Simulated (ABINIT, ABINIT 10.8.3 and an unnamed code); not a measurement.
## Do two plane-wave codes agree on CaC2 (C2/m)?

Wanted: a cross-check of GW on CaC2 (C2/m) between programs and kinds of potentials.

Calculated with ABINIT 10.8.3 and the unnamed code; LDA and many-body steps on it, plane waves.

## 1. Set-up

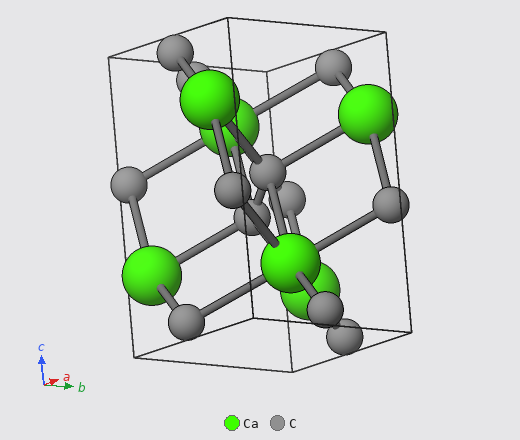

The cell as given, from a free direction (calcium green, carbon grey). This picture shows the conventional cell, with its axes. Some periodic images of atoms are drawn too.

The cell and positions are those that the Materials Project relaxed with its own functionals (PBE, PBE+U or r2SCAN), kept fixed.

## 2. Empty states on the mesh, 4×4×2 mesh, 338 bands

This step: ABINIT 10.8.3; DFT, LDA, plane waves, norm-conserving pseudopotentials.

The sums over transitions need many empty states on a uniform mesh; this step solves for them.

run.abi

```
acell 3*1.0 Angstrom
rprim 
  3.578898933300 -1.915293625000 -0.000000000000
  3.578898933300 1.915293625000 0.000000000000
  -2.164249283300 0.000000000000 7.092929654600
ntypat 2
znucl 20 6
natom 6
typat 1 1 2 2 2 2
xred 
  0.797409330000 0.797409330000 0.753510350000
  0.202590670000 0.202590670000 0.246489650000
  0.079222430000 0.079222430000 0.564307530000
  0.920777570000 0.920777570000 0.435692470000
  0.451857890000 0.451857890000 0.058250210000
  0.548142110000 0.548142110000 0.941749790000
pp_dirpath "pseudos"
pseudos "Ca.upf, C.upf"
ecut 37
ngkpt 4 4 2
nshiftk 1
shiftk 0 0 0
kptopt 1
chksymbreak 0
iscf -2
irdden 1
istwfk *1
nband 338
nbdbuf 30
tolwfr 1e-09
nstep 60
prtvol 0
indata_prefix "in"
outdata_prefix "out"
tmpdata_prefix "tmp"
```

The run is started by

```sh
> OMP_NUM_THREADS=1 mpirun -n 4 abinit run.abi > log
```

Numbers of over 12 decimals in the logs are rounded to 6 here.

The program printed:

```text
.Version 10.8.3 of ABINIT. v10.8.2 released Aug 2026.

 Symmetries : space group C2/m (# 12); Bravais mC (1-face-center monocl.)
[... echo of the input left out ...]
== DATASET  1 ==================================================================
-   mpi_nproc: 4, omp_nthreads: 1 (-1 if OMP is not activated)

--- !DatasetInfo
iteration_state: {dtset: 1, }
dimensions: {natom: 6, nkpt: 14, mband: 338, nsppol: 1, nspinor: 1, nspden: 1, mpw: 7080, }
cutoff_energies: {ecut:  37.0, pawecutdg:  -1.0, }
[...]
4.24384    4.24415    4.25900    4.26338    4.27006    4.28185    4.29156    4.30610
   4.33574    4.34826    4.35177    4.37484    4.37993    4.42079    4.44674    4.47266
   4.47959    4.48118
 prteigrs : prtvol=0 or 1, do not print more k-points.

== END DATASET(S) ==============================================================
================================================================================

 -outvars: echo values of variables after computation  --------
            nband         338
             nkpt          14
          spgroup          12
 [... the other variables as echoed above ...]

 Calculation completed.
```

Wall time 9.5 min (4 MPI ranks of Arm Neoverse V1, shared host); peak memory 0.91 GiB; 38 min of CPU time.

This step gave:

| Quantity | Value |
| --- | --- |
| gap | 2.180 eV |
| k of the valence top | 0.5, 0.5, 0.5 |
| k of the conduction bottom | 0.5, 0, 0.5 |
| least direct gap | 2.620 eV |
| k points computed | 14 |
| lowest point of the top converged band, above the valence top | 109.7843 eV |

On this mesh the gap is 2.180 eV.

The density comes from a self-consistent run that is not shown.

## 3. Screening, 4×4×2 mesh, 136 bands, screening to 141.5 eV

The RPA dielectric matrix is built and inverted for each q.

This step: RPA screening on LDA, plane waves, norm-conserving pseudopotentials.

run.abi: that of step 2 with these lines changed.

```diff
@@ -24,10 +24,11 @@
 chksymbreak 0
-iscf -2
-irdden 1
 istwfk *1
-nband 338
-nbdbuf 30
-tolwfr 1e-09
-nstep 60
-prtvol 0
+occopt 1
+irdwfk 1
+optdriver 3
+nband 136
+ecuteps 5.2
+inclvkb 2
+awtr 1
+symchi 1
 indata_prefix "in"
```

The program printed:

```text
.Version 10.8.3 of ABINIT. v10.8.2 released Aug 2026.

 Symmetries : space group C2/m (# 12); Bravais mC (1-face-center monocl.)
[... echo of the input left out ...]
== DATASET  1 ==================================================================
-   mpi_nproc: 4, omp_nthreads: 1 (-1 if OMP is not activated)

--- !DatasetInfo
iteration_state: {dtset: 1, }
dimensions: {natom: 6, nkpt: 14, mband: 136, nsppol: 1, nspinor: 1, nspden: 1, mpw: 7080, }
cutoff_energies: {ecut:  37.0, pawecutdg:  -1.0, }
electrons: {nelect:   3.60000000E+01, charge:   0.00000000E+00, occopt:   1.00000000E+00, tsmear:   1.00000000E-02, }

 SCREENING: Calculation of the susceptibility and dielectric matrices

 Based on a program developped by R.W. Godby, V. Olevano, G. Onida, and L. Reining.
 Incorporated in ABINIT by V. Olevano, G.-M. Rignanese, and M. Torrent.
.Using double precision arithmetic ; gwpc =  8

[... cell and pseudopotentials left out ...]
--------------------------------------------------------------------------------

 ==== K-mesh for the wavefunctions ====
 Number of points in the irreducible wedge :    14
[... list of points left out ...]
 Together with  4 symmetry operations and time-reversal symmetry
 yields    32 points in the full Brillouin Zone.

 ==== Q-mesh for the screening function ====
 Number of points in the irreducible wedge :    14
[... list of points left out ...]
 Together with  4 symmetry operations and time-reversal symmetry
 yields    32 points in the full Brillouin Zone.

 setmesh: FFT mesh size selected  =    27x   27x   54
          total number of points  =        39366

 vcoul_init : cutoff-mode = AUXILIARY_FUNCTION
 q-points for optical limit:   1
     1)      0.000010    0.000020    0.000030

- screening: taking advantage of time-reversal symmetry
- Maximum band index for partially occupied states nbvw = 18
- Remaining bands to be divided among processors   nbcw = 118
- Number of bands treated by each node ~29

 Number of electrons calculated from density =   36.0000; Expected =   36.0000
 average of density, n =  0.054861
 r_s =    1.6326
 omega_plasma =   22.5938 [eV]

 calculating chi0 at frequencies [eV] :
  1    0.000000E+00    0.000000E+00
  2    0.000000E+00    2.259375E+01

--------------------------------------------------------------------------------
  q-point number  1        q = ( 0.000000, 0.000000, 0.000000) [r.l.u.]
--------------------------------------------------------------------------------
[... chi0 elements left out ...]
 For q-point:  0.000010 0.000020 0.000030
  dielectric constant =   3.8873
  dielectric constant without local fields =   4.7886

  Average fulfillment of the sum rule on Im[epsilon] for q-point    1 :     68.14  [%]
[... wings left out ...]
  q-point number  2        q = ( 0.250000, 0.000000, 0.000000) [r.l.u.]
--------------------------------------------------------------------------------
[... chi0 elements left out ...]
  Average fulfillment of the sum rule on Im[epsilon] for q-point    2 :     72.92  [%]

 [... 12 further q-points ...]
```

It took 2.7 min on 4 MPI ranks; peak memory 2.4 GiB.

This step gave:

```yaml
eps_infinity_with_local_fields_on_this_mesh_along_the_program_s_q_direction: 3.887
the_same_without_local_fields: 4.789
plasma_frequency: 22.59 eV
plane_waves_in_the_screening_matrix: 361
```

Local fields lower ε∞ by 19 %. On a Γ-centred mesh this coarse the value itself is usually too large, while a short band sum pulls it down.

## 4. ABINIT, norm-conserving, Godby-Needs plasmon pole

The self-energy is evaluated for the states that the input lists, and the levels follow from it, in one-shot runs by the linearised quasiparticle equation.

This step: G0W0 on LDA, plane waves, norm-conserving pseudopotentials.

run.abi: that of step 3 with these lines changed.

```diff
@@ -27,8 +27,19 @@
 irdwfk 1
-optdriver 3
+optdriver 4
 nband 136
+gwcalctyp 0
+ecutsigx 37
+symsigma 1
+nkptgw 3
+kptgw 
+  0.5000000000 0.5000000000 0.5000000000
+  0.5000000000 0.0000000000 0.5000000000
+  0.0000000000 0.0000000000 0.0000000000
+bdgw 
+  17 20
+  17 20
+  17 20
 ecuteps 5.2
-inclvkb 2
-awtr 1
-symchi 1
+irdscr 1
+ppmodel 1
 indata_prefix "in"
```

The program printed:

```text
.Version 10.8.3 of ABINIT. v10.8.2 released Aug 2026.

 Symmetries : space group C2/m (# 12); Bravais mC (1-face-center monocl.)
[... echo of the input left out ...]
== DATASET  1 ==================================================================
-   mpi_nproc: 4, omp_nthreads: 1 (-1 if OMP is not activated)

--- !DatasetInfo
iteration_state: {dtset: 1, }
dimensions: {natom: 6, nkpt: 14, mband: 136, nsppol: 1, nspinor: 1, nspden: 1, mpw: 7080, }
cutoff_energies: {ecut:  37.0, pawecutdg:  -1.0, }
electrons: {nelect:   3.60000000E+01, charge:   0.00000000E+00, occopt:   1.00000000E+00, tsmear:   1.00000000E-02, }

 SIGMA: Calculation of the GW corrections

 Based on a program developped by R.W. Godby, V. Olevano, G. Onida, and L. Reining.
 Incorporated in ABINIT by V. Olevano, G.-M. Rignanese, and M. Torrent.
.Using double precision arithmetic ; gwpc =  8

[... cell and pseudopotentials left out ...]
--------------------------------------------------------------------------------

 ==== K-mesh for the wavefunctions ====
 Number of points in the irreducible wedge :    14
[... list of points left out ...]
 Together with  4 symmetry operations and time-reversal symmetry
 yields    32 points in the full Brillouin Zone.

 ==== Q-mesh for screening function ====
 Number of points in the irreducible wedge :    14
[... list of points left out ...]
 Together with  4 symmetry operations and time-reversal symmetry
 yields    32 points in the full Brillouin Zone.

 vcoul_init : cutoff-mode = AUXILIARY_FUNCTION
 q-points for optical limit:   1
     1)      0.000010    0.000020    0.000030
 setmesh: FFT mesh size selected  =    45x   45x   75
          total number of points  =       151875

 Number of electrons calculated from density =   36.0000; Expected =   36.0000
 average of density, n =  0.054861
 r_s =    1.6326
 omega_plasma =   22.5938 [eV]

 === KS Band Gaps ===
  >>>> For spin  1
   Minimum direct gap =   2.6197 [eV], located at k-point      :   0.5000  0.0000  0.5000
   Fundamental gap    =   2.1803 [eV], Top of valence bands at :   0.5000  0.5000  0.5000
                                       Bottom of conduction at :   0.5000  0.0000  0.5000
 SIGMA fundamental parameters:
 PLASMON POLE MODEL  1
 number of plane-waves for SigmaX                 7077
 number of plane-waves for SigmaC and W            361
 number of plane-waves for wavefunctions          7077
 number of bands                                   136
 number of independent spin polarizations            1
 number of spinorial components                      1
 number of k-points in IBZ                          14
 number of q-points in IBZ                          14
 number of symmetry operations                       4
 number of k-points in BZ                           32
 number of q-points in BZ                           32
 number of frequencies for dSigma/dE                 9
 frequency step for dSigma/dE [eV]                0.25
 number of omega for Sigma on real axis              0
 max omega for Sigma on real axis  [eV]           0.00
 zcut for avoiding poles [eV]                     0.10

 EPSILON^-1 parameters (SCR file):
 dimension of the eps^-1 matrix on file            361
 dimension of the eps^-1 matrix used               361
 number of plane-waves for wavefunctions          7077
 number of bands                                   136
 number of q-points in IBZ                          14
 number of frequencies                               2
 number of real frequencies                          1
 number of imag frequencies                          1

 matrix elements of self-energy operator (all in [eV])

 Perturbative Calculation

--- !SelfEnergy_ee
iteration_state: {dtset: 1, }
kpoint     : [   0.500,    0.500,    0.500, ]
spin       : 1
KS_gap     :    4.447
QP_gap     :    6.867
Delta_QP_KS:    2.419
data: !SigmaeeData |
     Band     E0 <VxcDFT>   SigX SigC(E0)      Z dSigC/dE  Sig(E)    E-E0       E
       17   2.125 -14.384 -18.291   3.030   0.775  -0.291 -15.064  -0.680   1.445
       18   2.227 -14.478 -18.438   3.129   0.775  -0.290 -15.122  -0.644   1.584
       19   6.674 -11.734  -5.640  -3.941   0.825  -0.213  -9.959   1.776   8.450
       20   7.149 -11.508  -5.717  -3.866   0.823  -0.214  -9.923   1.585   8.734

--- !SelfEnergy_ee
iteration_state: {dtset: 1, }
kpoint     : [   0.500,    0.000,    0.500, ]
spin       : 1
KS_gap     :    2.620
QP_gap     :    4.669
Delta_QP_KS:    2.049
data: !SigmaeeData |
     Band     E0 <VxcDFT>   SigX SigC(E0)      Z dSigC/dE  Sig(E)    E-E0       E
       17   1.666 -13.992 -18.173   3.226   0.773  -0.293 -14.730  -0.738   0.928
       18   1.788 -14.117 -18.293   3.268   0.773  -0.294 -14.819  -0.702   1.086
[...]
--- !SelfEnergy_ee
iteration_state: {dtset: 1, }
kpoint     : [   0.000,    0.000,    0.000, ]
spin       : 1
KS_gap     :    3.342
QP_gap     :    5.609
Delta_QP_KS:    2.267
data: !SigmaeeData |
     Band     E0 <VxcDFT>   SigX SigC(E0)      Z dSigC/dE  Sig(E)    E-E0       E
[...]
18   1.958 -13.933 -16.654   1.843   0.781  -0.280 -14.619  -0.686   1.272
       19   5.300 -11.853  -6.579  -3.332   0.814  -0.228 -10.272   1.581   6.880
       20   6.204 -12.931  -7.276  -3.463   0.809  -0.236 -11.158   1.773   7.977

== END DATASET(S) ==============================================================
================================================================================

 -outvars: echo values of variables after computation  --------
           etotal      0.0000000000E+00
            nband         136
             nkpt          14
          spgroup          12
 [... the other variables as echoed above ...]

 Calculation completed.
```

Elapsed: 46 s, on 4 MPI ranks; peak memory 2.2 GiB; 3.1 min of CPU time.

Numbers from this step:

```yaml
g0w0_gap_on_the_points_computed: 4.171 eV
starting_gap_on_the_mesh: 2.180 eV
k_of_the_valence_top: 0.5, 0.5, 0.5
k_of_the_conduction_bottom: 0.5, 0, 0.5
z_at_the_valence_top: 0.775
z_at_the_conduction_bottom: 0.82
least_direct_g0w0_gap_on_the_computed_points: 4.669 eV
```

The gap on the mesh goes from 2.18 eV to 4.17 eV, a correction of +1.99 eV.

## 5. Screening, 4×4×2 mesh, 136 bands, screening to 141.5 eV

This step: RPA screening on LDA, plane waves, norm-conserving pseudopotentials.

run.abi: that of step 4 with these lines changed.

```diff
@@ -27,19 +27,14 @@
 irdwfk 1
-optdriver 4
+optdriver 3
 nband 136
-gwcalctyp 0
-ecutsigx 37
-symsigma 1
-nkptgw 3
-kptgw 
-  0.5000000000 0.5000000000 0.5000000000
-  0.5000000000 0.0000000000 0.5000000000
-  0.0000000000 0.0000000000 0.0000000000
-bdgw 
-  17 20
-  17 20
-  17 20
 ecuteps 5.2
-irdscr 1
-ppmodel 1
+inclvkb 2
+awtr 1
+symchi 1
+gwcalctyp 2
+nfreqre 16
+freqremax 40 eV
+nfreqim 8
+spmeth 1
+nomegasf 120
 indata_prefix "in"
```

The program printed:

```text
.Version 10.8.3 of ABINIT. v10.8.2 released Aug 2026.

 Symmetries : space group C2/m (# 12); Bravais mC (1-face-center monocl.)
[... echo of the input left out ...]
== DATASET  1 ==================================================================
-   mpi_nproc: 4, omp_nthreads: 1 (-1 if OMP is not activated)

--- !DatasetInfo
iteration_state: {dtset: 1, }
dimensions: {natom: 6, nkpt: 14, mband: 136, nsppol: 1, nspinor: 1, nspden: 1, mpw: 7080, }
cutoff_energies: {ecut:  37.0, pawecutdg:  -1.0, }
electrons: {nelect:   3.60000000E+01, charge:   0.00000000E+00, occopt:   1.00000000E+00, tsmear:   1.00000000E-02, }

 SCREENING: Calculation of the susceptibility and dielectric matrices

 Based on a program developped by R.W. Godby, V. Olevano, G. Onida, and L. Reining.
 Incorporated in ABINIT by V. Olevano, G.-M. Rignanese, and M. Torrent.
.Using double precision arithmetic ; gwpc =  8

[... cell and pseudopotentials left out ...]
--------------------------------------------------------------------------------

 ==== K-mesh for the wavefunctions ====
 Number of points in the irreducible wedge :    14
[... list of points left out ...]
 Together with  4 symmetry operations and time-reversal symmetry
 yields    32 points in the full Brillouin Zone.

 ==== Q-mesh for the screening function ====
 Number of points in the irreducible wedge :    14
[... list of points left out ...]
 Together with  4 symmetry operations and time-reversal symmetry
 yields    32 points in the full Brillouin Zone.

 setmesh: FFT mesh size selected  =    27x   27x   54
          total number of points  =        39366

 vcoul_init : cutoff-mode = AUXILIARY_FUNCTION
 q-points for optical limit:   1
     1)      0.000010    0.000020    0.000030

- screening: taking advantage of time-reversal symmetry
- Maximum band index for partially occupied states nbvw = 18
- Remaining bands to be divided among processors   nbcw = 118
- Number of bands treated by each node ~29

 Number of electrons calculated from density =   36.0000; Expected =   36.0000
 average of density, n =  0.054861
 r_s =    1.6326
 omega_plasma =   22.5938 [eV]

 calculating chi0 at frequencies [eV] :
  1    0.000000E+00    0.000000E+00
  2    2.666667E+00    0.000000E+00
  3    5.333333E+00    0.000000E+00
[...]
23    0.000000E+00    5.754235E+01
 24    0.000000E+00    8.102025E+01

--------------------------------------------------------------------------------
  q-point number  1        q = ( 0.000000, 0.000000, 0.000000) [r.l.u.]
--------------------------------------------------------------------------------
[... chi0 elements left out ...]
  [... further frequencies ...]

 No. of calculated frequencies >  15, stop printing
 For q-point:  0.000010 0.000020 0.000030
  dielectric constant =   3.9037
  dielectric constant without local fields =   4.8141

  Average fulfillment of the sum rule on Im[epsilon] for q-point    1 :     68.15  [%]
[... wings left out ...]
  q-point number  2        q = ( 0.250000, 0.000000, 0.000000) [r.l.u.]
--------------------------------------------------------------------------------
[... chi0 elements left out ...]
  [... further frequencies ...]

 No. of calculated frequencies >  15, stop printing
  Average fulfillment of the sum rule on Im[epsilon] for q-point    2 :     72.92  [%]

 [... 12 further q-points ...]
```

Elapsed: 4.3 min, on 4 MPI ranks; peak memory 3 GiB; 17 min of CPU time.

This step gave:

```
ε∞ with local fields, on this mesh, along the program's q direction : 3.904
the same without local fields                                       : 4.814
plasma frequency                                                    : 22.59 eV
plane waves in the screening matrix                                 : 361
```

(Part 1 of 3 ends here.)

[Paths, hosts, dates, memory and timing lines, banners, echoed tables and standing remarks are left out of the program output.]

[Logs are printed without paths, hosts, clocks, repeated set-up lines and the standing remarks that a program may print on its own settings, such as how far it seeks lower states.]

[Runs of the session that timed out or met a known fault of the program may be left out.]

[Hosts, paths, dates, database ids (printed as entryN), source tags and the programs' standing remarks are cut or masked in the printed files.]

[G0W0 gaps are taken among the corrected bands and points alone; a level outside them can change the order at an edge.]

[Where the unnamed code stands beside ABINIT at settings called matched, ABINIT's density can come from a denser mesh and the files from another edition; pairs whose starting gaps differed by over 0.03 eV were left out, so agreement reads better than it is.]
